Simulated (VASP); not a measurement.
# CdSe (Cadmoselite) with r2SCAN + rVV10: from relaxation to properties, part 7 of 8

Aim: relax CdSe (Cadmoselite) with r2SCAN + rVV10, compute its properties on that cell and hold them against experiment. The start is a cell from a database of measured crystal structures.

VASP 6.6.1, plane waves and PAW; the level of theory is named at each step.

So far, gap on the k-mesh (eV): step 3 (full relaxation (r2SCAN + rVV10)) 1.07; step 4 (second relaxation) 1.07; step 7 (total and projected DOS (r2SCAN + rVV10)) 1.08; step 9 (independent-particle dielectric function (r2SCAN + rVV10)) 1.08. The relaxed cell has a = 4.316, c = 7.045 Å (conventional setting).

The database entry behind the starting cell differs from later determinations by our own check (inner coordinate of an old entry), so it need not match the best structure at ambient conditions.

## 10. Band structure (r2SCAN + rVV10 + SOC)

This step: r2SCAN with rVV10, spin-orbit coupling; plane waves and PAW (Cd, Se) (VASP 6.6.1).

The mesh alone shows little of the dispersion and can miss band extrema, so KPOINTS_OPT adds a path through the symmetry points after the self-consistent cycle. Spin-orbit coupling needs spinors and the noncollinear program, where each band holds one electron.

Input file INCAR:

```
SYSTEM = CdSe
PREC = Accurate
ENCUT = 400
EDIFF = 1E-06
NELM = 100
ISMEAR = 0
SIGMA = 0.05
LREAL = .FALSE.
ALGO = Normal
METAGGA = R2SCAN
LUSE_VDW = .TRUE.
IVDW_NL = 2
BPARAM = 11.95
CPARAM = 0.0093
LASPH = .TRUE.
LNONCOLLINEAR = .TRUE.
MAGMOM = 0 0 0 0 0 0 0 0 0 0 0 0
NBANDS = 48
GGA_COMPAT = .FALSE.
LSORBIT = .TRUE.
LORBIT = 11
LWAVE = .FALSE.
LCHARG = .FALSE.
KPAR = 4
```

Input file POSCAR:

```
CdSe
1.0
    4.3156289234      0.0000000000      0.0000000000
   -2.1578144617      3.7374442810      0.0000000000
    0.0000000000      0.0000000000      7.0446329691
Cd Se
2 2
Direct
    0.3333333333      0.6666666667      0.0046907969
    0.6666666667      0.3333333333      0.5046907969
    0.3333333333      0.6666666667      0.3803092031
    0.6666666667      0.3333333333      0.8803092031
```

Input file KPOINTS:

```
Automatic mesh
0
Gamma
5 5 3
0 0 0
```

Input file KPOINTS_OPT:

```
Line mode
16
Line-mode
Reciprocal
  0.00000000   0.00000000   0.00000000 GAMMA
  0.50000000   0.00000000   0.00000000 M

  0.50000000   0.00000000   0.00000000 M
  0.33333333   0.33333333   0.00000000 K

  0.33333333   0.33333333   0.00000000 K
  0.00000000   0.00000000   0.00000000 GAMMA

  0.00000000   0.00000000   0.00000000 GAMMA
  0.00000000   0.00000000   0.50000000 A

  0.00000000   0.00000000   0.50000000 A
  0.50000000   0.00000000   0.50000000 L

  0.50000000   0.00000000   0.50000000 L
  0.33333333   0.33333333   0.50000000 H

  0.33333333   0.33333333   0.50000000 H
  0.00000000   0.00000000   0.50000000 A

  0.50000000   0.00000000   0.50000000 L
  0.50000000   0.00000000   0.00000000 M

  0.33333333   0.33333333   0.00000000 K
  0.33333333   0.33333333   0.50000000 H
```

Potentials, in the order of the species: Cd and Se (PBE family, release 64).

Run with:

```
> mpirun -np 4 vasp_ncl
```

The log of the run:

```text
[... set-up lines as in an earlier step ...]
 entering main loop
       N       E                     dE             d eps       ncg     rms          rms(c)
Total rVV10 correction in eV:      1.1451387    44.2282166
Total rVV10 correction in eV:      1.1451387    44.2282166
Total rVV10 correction in eV:      1.1451387    44.2282166
Total rVV10 correction in eV:      1.1451387    44.2282166
DAV:   1     0.153936063456E+03    0.15394E+03   -0.15062E+04  1440   0.113E+03
DAV:   2    -0.672746293627E+02   -0.22121E+03   -0.21496E+03  1648   0.311E+02
DAV:   3    -0.803528976599E+02   -0.13078E+02   -0.13004E+02  1680   0.759E+01
DAV:   4    -0.804785522330E+02   -0.12565E+00   -0.12555E+00  1616   0.704E+00
DAV:   5    -0.804796965304E+02   -0.11443E-02   -0.11442E-02  1696   0.596E-01    0.841E+00
Total rVV10 correction in eV:      1.1542931    44.2282163
Total rVV10 correction in eV:      1.1542931    44.2282163
Total rVV10 correction in eV:      1.1542931    44.2282163
Total rVV10 correction in eV:      1.1542931    44.2282163
DAV:   6    -0.707424685787E+02    0.97372E+01   -0.71223E+00  1488   0.320E+01    0.107E+01
Total rVV10 correction in eV:      1.1591166    44.2282163
Total rVV10 correction in eV:      1.1591166    44.2282163
Total rVV10 correction in eV:      1.1591166    44.2282163
Total rVV10 correction in eV:      1.1591166    44.2282163
DAV:   7    -0.707018203138E+02    0.40648E-01   -0.52003E-01  1616   0.598E+00    0.800E+00
Total rVV10 correction in eV:      1.1723355    44.2282163
Total rVV10 correction in eV:      1.1723355    44.2282163
Total rVV10 correction in eV:      1.1723355    44.2282163
Total rVV10 correction in eV:      1.1723355    44.2282163
DAV:   8    -0.707151723489E+02   -0.13352E-01   -0.23788E-01  1512   0.505E+00    0.186E+00
Total rVV10 correction in eV:      1.1791989    44.2282163
Total rVV10 correction in eV:      1.1791989    44.2282163
Total rVV10 correction in eV:      1.1791989    44.2282163
Total rVV10 correction in eV:      1.1791989    44.2282163
DAV:   9    -0.707175975809E+02   -0.24252E-02   -0.40049E-02  1696   0.136E+00    0.359E-01
Total rVV10 correction in eV:      1.1794745    44.2282163
Total rVV10 correction in eV:      1.1794745    44.2282163
Total rVV10 correction in eV:      1.1794745    44.2282163
Total rVV10 correction in eV:      1.1794745    44.2282163
DAV:  10    -0.707173180935E+02    0.27949E-03   -0.34865E-03  1576   0.425E-01    0.184E-01
Total rVV10 correction in eV:      1.1793254    44.2282163
Total rVV10 correction in eV:      1.1793254    44.2282163
Total rVV10 correction in eV:      1.1793254    44.2282163
Total rVV10 correction in eV:      1.1793254    44.2282163
DAV:  11    -0.707171309475E+02    0.18715E-03   -0.18512E-03  1528   0.471E-01    0.732E-02
Total rVV10 correction in eV:      1.1790409    44.2282163
Total rVV10 correction in eV:      1.1790409    44.2282163
Total rVV10 correction in eV:      1.1790409    44.2282163
Total rVV10 correction in eV:      1.1790409    44.2282163
DAV:  12    -0.707171932717E+02   -0.62324E-04   -0.36437E-04  1488   0.143E-01    0.536E-02
Total rVV10 correction in eV:      1.1791174    44.2282163
Total rVV10 correction in eV:      1.1791174    44.2282163
Total rVV10 correction in eV:      1.1791174    44.2282163
Total rVV10 correction in eV:      1.1791174    44.2282163
DAV:  13    -0.707171843491E+02    0.89225E-05   -0.33844E-05  1656   0.648E-02    0.222E-02
Total rVV10 correction in eV:      1.1792390    44.2282163
Total rVV10 correction in eV:      1.1792390    44.2282163
Total rVV10 correction in eV:      1.1792390    44.2282163
Total rVV10 correction in eV:      1.1792390    44.2282163
DAV:  14    -0.707171872778E+02   -0.29287E-05   -0.40877E-05  1520   0.653E-02    0.138E-02
Total rVV10 correction in eV:      1.1792119    44.2282163
Total rVV10 correction in eV:      1.1792119    44.2282163
Total rVV10 correction in eV:      1.1792119    44.2282163
Total rVV10 correction in eV:      1.1792119    44.2282163
DAV:  15    -0.707171856257E+02    0.16522E-05   -0.56794E-06  1560   0.316E-02    0.915E-04
Total rVV10 correction in eV:      1.1792068    44.2282163
Total rVV10 correction in eV:      1.1792068    44.2282163
Total rVV10 correction in eV:      1.1792068    44.2282163
Total rVV10 correction in eV:      1.1792068    44.2282163
DAV:  16    -0.707171856437E+02   -0.18025E-07   -0.11874E-07   824   0.298E-03
Total rVV10 correction in eV:      1.1791988    44.2282163
Total rVV10 correction in eV:      1.1791988    44.2282163
Total rVV10 correction in eV:      1.1791988    44.2282163
Total rVV10 correction in eV:      1.1791988    44.2282163
Total rVV10 correction in eV:      1.1792018    44.2282163
Total rVV10 correction in eV:      1.1792018    44.2282163
Total rVV10 correction in eV:      1.1792018    44.2282163
Total rVV10 correction in eV:      1.1792018    44.2282163
   1 F= -.70717186E+02 E0= -.70717186E+02  d E =-.785277E-14  mag=     0.0000     0.0000     0.0000
 Start KPOINTS_OPT (optional k-point list driver)
k-point batch [1-15\144]
       N       E                     dE             ncg
DAV:   1     0.448656333145E+03   -0.46054E+04     1456
DAV:   2    -0.292554716576E+04   -0.33742E+04     1640
DAV:   3    -0.311457966160E+04   -0.18903E+03     1744
DAV:   4    -0.311638389316E+04   -0.18042E+01     1632
DAV:   5    -0.311640183702E+04   -0.17944E-01     1712
DAV:   6    -0.311640217132E+04   -0.33430E-03     1648
DAV:   7    -0.311640218032E+04   -0.90008E-05     1480
DAV:   8    -0.311640218061E+04   -0.28608E-06     1104
[...]
k-point batch [136-144\144]
       N       E                     dE             ncg
DAV:   1     0.594108321299E+04   -0.86915E+04      864
DAV:   2     0.400395776359E+04   -0.19371E+04      992
DAV:   3     0.390180595226E+04   -0.10215E+03     1040
DAV:   4     0.390099326820E+04   -0.81268E+00      880
DAV:   5     0.390098788815E+04   -0.53800E-02      968
DAV:   6     0.390098781883E+04   -0.69318E-04      912
DAV:   7     0.390098781741E+04   -0.14239E-05      816
DAV:   8     0.390098781737E+04   -0.41223E-07      608
```

Wall time 23 min (4 MPI ranks of AMD EPYC 7R43, shared host); peak memory 2.5 GiB.

Parts of OUTCAR (step 10):

```text
   k-points           NKPTS =     15   k-points in BZ     NKDIM =     15   number of bands    NBANDS=     48

   NELECT =      36.0000    total number of electrons

 E-fermi :   0.9255

 k-point     1 :       0.0000    0.0000    0.0000
  band No.  band energies     occupation
    ...
     32       0.3078      1.00000
     33       0.6472      1.00000
     34       0.6472      1.00000
     35       0.6776      1.00000
     36       0.6776      1.00000
     37       1.6342      0.00000
     38       1.6342      0.00000
     39       3.1822      0.00000
     40       3.1822      0.00000
     41       6.7132      0.00000
    ...

  Total        0.0162027      0.0162027     -0.0331491      0.0000000      0.0000000      0.0000000
  in kB        0.2284650      0.2284650     -0.4674180      0.0000000      0.0000000      0.0000000
  external PRESSURE =      -0.0034960 kB  Pullay stress =       0.0000000 kB

 POSITION                                       TOTAL-FORCE (eV/Angst)
 -----------------------------------------------------------------------------------
     -0.00000      2.49163      0.03304         0.000000      0.000000      0.005307
      2.15781      1.24581      3.55536        -0.000000      0.000000      0.005307
     -0.00000      2.49163      2.67914         0.000000     -0.000000     -0.005307
      2.15781      1.24581      6.20146        -0.000000      0.000000     -0.005307
 -----------------------------------------------------------------------------------
    total drift:                               -0.000000      0.000000      0.008144

  FREE ENERGIE OF THE ION-ELECTRON SYSTEM (eV)
  ---------------------------------------------------
  free  energy   TOTEN  =       -70.7171856437 eV

  energy  without entropy=      -70.7171856437  energy(sigma->0) =      -70.71718564

 Spin-Orbit-Coupling matrix elements
 Ion:    1  E_soc:     -0.0552701
 Ion:    2  E_soc:     -0.0552701
 Ion:    3  E_soc:     -0.0368594
 Ion:    4  E_soc:     -0.0368594

 magnetization (x)
# of ion       s       p       d       tot
------------------------------------------
    1        0.000   0.000   0.000   0.000
    2       -0.000   0.000  -0.000  -0.000
    3        0.000  -0.000   0.000  -0.000
    4        0.000   0.000  -0.000   0.000
--------------------------------------------------
tot          0.000   0.000  -0.000   0.000

 magnetization (y)
# of ion       s       p       d       tot
------------------------------------------
    1        0.000   0.000   0.000   0.000
    2        0.000   0.000   0.000   0.000
    3        0.000   0.000   0.000   0.000
    4        0.000   0.000   0.000   0.000
--------------------------------------------------
tot          0.000   0.000   0.000   0.000

 magnetization (z)
# of ion       s       p       d       tot
------------------------------------------
    1        0.000   0.000   0.000   0.000
    2        0.000   0.000  -0.000  -0.000
    3        0.000  -0.000   0.000  -0.000
    4        0.000  -0.000   0.000  -0.000
--------------------------------------------------
tot          0.000  -0.000   0.000   0.000

[... 7 parts as in an earlier step ...]

[... 9 further parts left out ...]
```

This step gave:

* SCF cycles: 16
* bands: 48
* irreducible k-points: 15
* free energy (TOTEN): -70.7172 eV
* Fermi energy: 0.9255 eV
* pressure: -3.50e-4 GPa
* least gap on mesh and path: 0.9566 eV
* least direct gap on mesh and path: 0.9566 eV

On-site spin-orbit energy by atom:

```tsv
atom	on-site spin-orbit energy (eV)
Cd1	-0.0553
Cd2	-0.0553
Se3	-0.0369
Se4	-0.0369
```

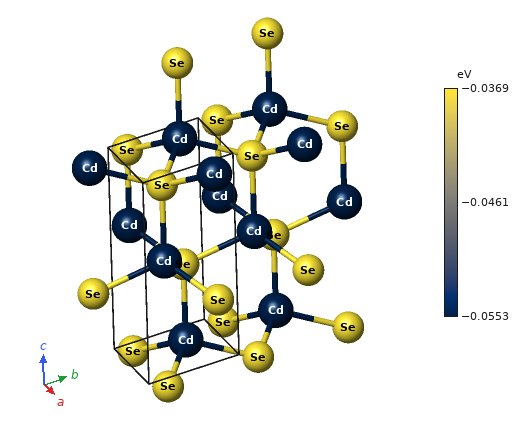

Atoms coloured by on-site spin-orbit energy. 1×2×1 cells are drawn. Some periodic images of atoms are drawn too.

The electronic bands at the labelled points (eV, zero at the valence-band top; v1 is the highest filled band, c1 the lowest empty one):

```tsv
point	v4	v3	v2	v1	c1	c2	c3	c4
Γ	-0.03	-0.03	0.00	0.00	0.96	0.96	2.50	2.50
M	-1.47	-1.47	-0.86	-0.86	3.48	3.48	3.56	3.56
K	-2.03	-2.00	-1.78	-1.78	4.30	4.30	4.95	5.13
Γ	-0.03	-0.03	0.00	0.00	0.96	0.96	2.50	2.50
A	-0.40	-0.40	-0.40	-0.40	2.66	2.66	2.66	2.66
L	-1.40	-1.40	-1.40	-1.40	3.16	3.16	3.16	3.16
H	-1.28	-1.28	-1.22	-1.22	4.03	4.03	4.09	4.09
A	-0.40	-0.40	-0.40	-0.40	2.66	2.66	2.66	2.66
jump to L	-1.40	-1.40	-1.40	-1.40	3.16	3.16	3.16	3.16
M	-1.47	-1.47	-0.86	-0.86	3.48	3.48	3.56	3.56
jump to K	-2.03	-2.00	-1.78	-1.78	4.30	4.30	4.95	5.13
H	-1.28	-1.28	-1.22	-1.22	4.03	4.03	4.09	4.09
```

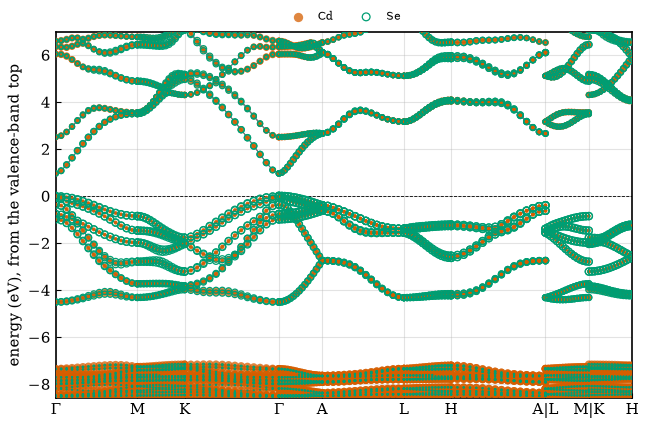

Electronic bands along the path; dots are coloured as in the legend, and their area grows with the weight.

The gap moves by -0.12 eV against r2SCAN with rVV10, which ran on another mesh.

## 11. Starting orbitals for the hybrid

This step: r2SCAN; plane waves and PAW (Cd, Se) (VASP 6.6.1).

A hybrid converges badly from random orbitals, so a cheap semilocal run writes a WAVECAR on the same mesh first.

Input file INCAR:

```
SYSTEM = CdSe
PREC = Accurate
ENCUT = 400
EDIFF = 1E-05
NELM = 100
ISMEAR = 0
SIGMA = 0.05
LREAL = .FALSE.
ALGO = Normal
METAGGA = R2SCAN
LASPH = .TRUE.
NBANDS = 24
LORBIT = 11
LWAVE = .TRUE.
LCHARG = .FALSE.
KPAR = 4
```

POSCAR is that of step 10.

Input file KPOINTS:

```
Automatic mesh
0
Gamma
4 4 2
0 0 0
```

Run with:

```
> mpirun -np 4 vasp_std
```

The log of the run:

```text
[banner, memory and clock lines left out]
running    4 mpi-ranks, on    1 nodes
 distrk:  each k-point on    1 cores,    4 groups
 distr:  one band on    1 cores,    1 groups

 POSCAR found type information on POSCAR CdSe
 POSCAR found :  2 types and       4 ions
 [... a notice as in an earlier step ...]

 LDA part: xc-table for (None), standard interpolation
 POSCAR, INCAR and KPOINTS ok, starting setup
 FFT: planning ... GRIDC
 FFT: planning ... GRID_SOFT
 FFT: planning ... GRID
 WAVECAR not read
 entering main loop
       N       E                     dE             d eps       ncg     rms          rms(c)
DAV:   1     0.145582402497E+03    0.14558E+03   -0.15381E+04   384   0.112E+03
DAV:   2    -0.712817705274E+02   -0.21686E+03   -0.21202E+03   456   0.304E+02
DAV:   3    -0.814707467211E+02   -0.10189E+02   -0.10161E+02   472   0.684E+01
DAV:   4    -0.815318723135E+02   -0.61126E-01   -0.61121E-01   408   0.527E+00
DAV:   5    -0.815323329505E+02   -0.46064E-03   -0.46061E-03   488   0.410E-01    0.825E+00
DAV:   6    -0.718057532673E+02    0.97266E+01   -0.70935E+00   392   0.315E+01    0.106E+01
DAV:   7    -0.717607644804E+02    0.44989E-01   -0.47043E-01   432   0.570E+00    0.795E+00
DAV:   8    -0.717714868109E+02   -0.10722E-01   -0.26005E-01   416   0.508E+00    0.166E+00
DAV:   9    -0.717760230132E+02   -0.45362E-02   -0.39526E-02   448   0.131E+00    0.279E-01
DAV:  10    -0.717757549151E+02    0.26810E-03   -0.30755E-03   416   0.441E-01    0.153E-01
DAV:  11    -0.717758350102E+02   -0.80095E-04   -0.19601E-03   400   0.434E-01    0.717E-02
DAV:  12    -0.717758567053E+02   -0.21695E-04   -0.10454E-04   480   0.101E-01    0.449E-02
DAV:  13    -0.717758536996E+02    0.30057E-05   -0.47804E-05   424   0.678E-02
   1 F= -.71775854E+02 E0= -.71775854E+02  d E =-.231268E-13
 writing wavefunctions
```

It took 43 s on 4 MPI ranks; peak memory 0.64 GiB; 2.8 min of CPU time.

From OUTCAR (step 11):

```text
   k-points           NKPTS =      8   k-points in BZ     NKDIM =      8   number of bands    NBANDS=     24

   NELECT =      36.0000    total number of electrons

 E-fermi :   0.8319

 k-point     1 :       0.0000    0.0000    0.0000
  band No.  band energies     occupation
    ...
     14      -0.1785      2.00000
     15      -0.1785      2.00000
     16       0.5322      2.00000
     17       0.5817      2.00000
     18       0.5817      2.00000
     19       1.7046      0.00000
     20       3.2375      0.00000
     21       6.9541      0.00000
     22       6.9541      0.00000
     23       7.2497      0.00000
    ...

  Total        0.6509466      0.6509466      0.4409073      0.0000000      0.0000000      0.0000000
  in kB        9.1786482      9.1786482      6.2169980      0.0000000      0.0000000      0.0000000
  external PRESSURE =       8.1914314 kB  Pullay stress =       0.0000000 kB

 POSITION                                       TOTAL-FORCE (eV/Angst)
 -----------------------------------------------------------------------------------
     -0.00000      2.49163      0.03304         0.000000     -0.000000      0.015586
      2.15781      1.24581      3.55536        -0.000000      0.000000      0.015586
     -0.00000      2.49163      2.67914        -0.000000      0.000000     -0.015586
      2.15781      1.24581      6.20146        -0.000000     -0.000000     -0.015586
 -----------------------------------------------------------------------------------
    total drift:                               -0.000000      0.000000      0.007832

  FREE ENERGIE OF THE ION-ELECTRON SYSTEM (eV)
  ---------------------------------------------------
  free  energy   TOTEN  =       -71.7758536996 eV

  energy  without entropy=      -71.7758536996  energy(sigma->0) =      -71.77585370

[... 7 parts as in an earlier step ...]

[... 9 further parts left out ...]
```

Numbers from this step:

```yaml
scf_cycles: 13
bands: 24
irreducible_k_points: 8
free_energy_toten: -71.7759 eV
fermi_energy: 0.8319 eV
pressure: 0.8191 GPa
gap_on_the_k_mesh: 1.123 eV
least_direct_gap_on_the_k_mesh: 1.123 eV
```

The run ends at a pressure of 0.82 GPa, with forces up to 0.016 eV/Å.

[end of part 7 of 8]

[Lines on the potential files, build, host, timing and source positions are cut from VASP's logs without a mark.]

[Logs are printed without paths, hosts, clocks, repeated set-up lines and the standing remarks that a program may print on its own settings, such as how far it seeks lower states.]

[Hosts, paths, dates, database ids (printed as entryN), source tags and the programs' standing remarks are cut or masked in the printed files.]

[A measured line is paired with the nearest computed mode of its activity, which favours agreement.]

[In band tables of VASP the shares of atoms and orbitals are scaled to a sum of 1 inside the atoms' spheres.]
